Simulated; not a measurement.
# SnS seen along its three axes

SnS in the tetragonal space group I4̄2m; a = 5.538 Å and c = 15.235 Å. Cell and atoms were relaxed with PBEsol.

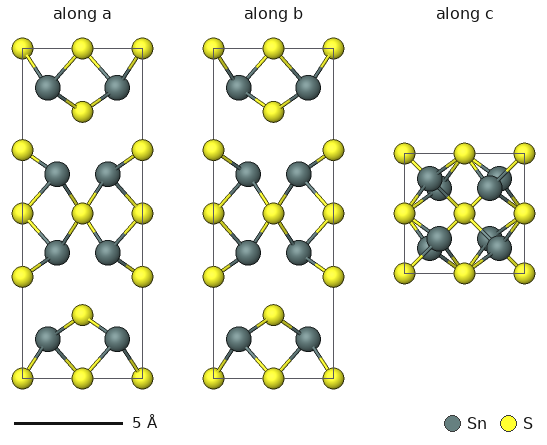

Down c the outline of the cell is a square, 5.54 Å on a side. The other two views show the cell's height c = 15.23 Å.

Atoms that lie behind one another merge in such a view: the 30 balls drawn show at 23 places down a, 23 places down b and 17 places down c.

Whether SnS takes this structure at room conditions isn't tested here.

Cost of the run (cell relaxation, PBEsol, SnS, 8 atoms, k-mesh 10×10×10, cutoff 420 eV): 33 s of wall time on 4 threads of AMD EPYC 9B45 (Zen 5), shared host.
